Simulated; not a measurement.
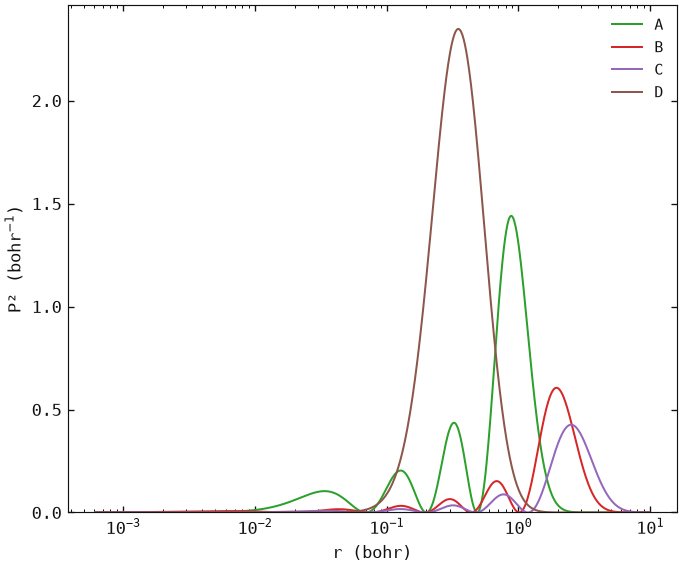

The Pb⁺ ion; electrons: [Xe] 4f14 5d10 6s2 6p1. All numbers are computed, not measured: scalar-relativistic Kohn-Sham, PBEsol, spin-unpolarised, spherical densities, finite nucleus (the in-house radial solver).

The plot shows the radial probability densities P² of 4f, 5p, 6s and 6p.

Which curve belongs to which orbital?

A is 5p; B is 6s; C is 6p; D is 4f. 4f: outer maximum at 0.350 bohr, ⟨r⟩ = 0.454 bohr, 0 nodes, eigenvalue −140.7 eV; 5p: outer maximum at 0.882 bohr, ⟨r⟩ = 0.977 bohr, 3 nodes, eigenvalue −93.6 eV; 6s: outer maximum at 1.94 bohr, ⟨r⟩ = 2.24 bohr, 5 nodes, eigenvalue −19.3 eV; 6p: outer maximum at 2.51 bohr, ⟨r⟩ = 2.99 bohr, 4 nodes, eigenvalue −9.88 eV.

Run time: the run behind this took 0.19 s on one thread (processor not recorded).
